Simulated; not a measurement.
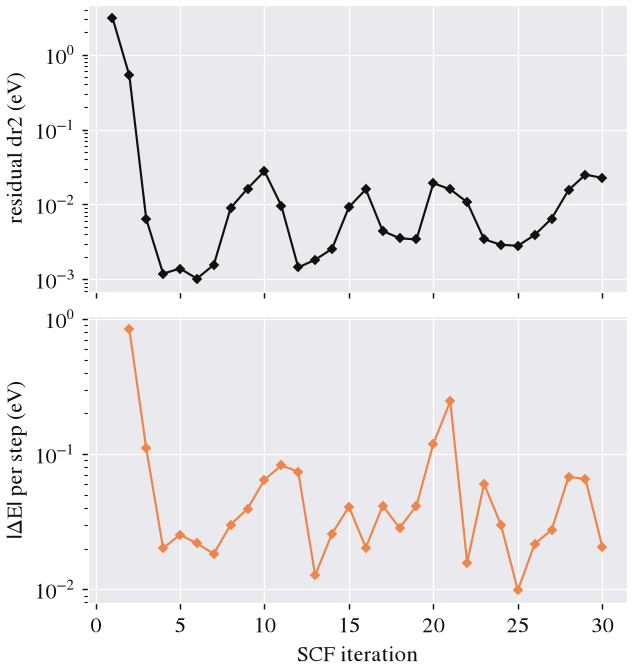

The plot shows the SCF iterations of a calculation: density residual dr2, step-to-step change of the Harris–Foulkes energy.

Ru (2 atoms in the cell), run with an electronic-structure code.

```
crystal:
  lattice:
    - [2.8240001996, 0.0, 0.0]
    - [-1.4120000998, 2.4456559131, 0.0]
    - [0.0, 0.0, 4.145622927]
  atoms:
    - { symbol: Ru, position: [0.3333333333, 0.6666666667, 0.25] }
    - { symbol: Ru, position: [0.6666666667, 0.3333333333, 0.75] }
basis:
  ecutwfc: 420
kpoints:
  mp_grid: { grid: [24, 24, 14] }
hamiltonian:
  xc: pbesol
  hubbard: { sites: [{ species: Ru, l: d, u_eff: 8.0 }], double_counting: fll }
  dispersion: d3bj
scf:
  occupations: { method: gaussian, width: 0.15 }
output:
  forces: true
  eigenvalues: true
  stress: true
```

Command:
```bash
dft run input.yaml --threads 2 --pin off --max-ram 5120MiB --backend cpu --events-out ev --progress --plain --runs-dir out
```

### Was self-consistency reached?

It was still iterating, at step 30, when the time limit ended it. The residual wanders between about 2.8 × 10⁻³ and 0.025 over the last 11 steps, with no lasting fall.

### What is the residual at the start and at the end?

It starts near 3 and ends near 0.023 eV.

The run behind this (2 atoms in its input) was stopped at its time limit after 74 s of wall time on 2 threads of AMD EPYC (Zen 3), with a peak memory of 0.7 GiB. The host was shared with other jobs. The program was a development build.
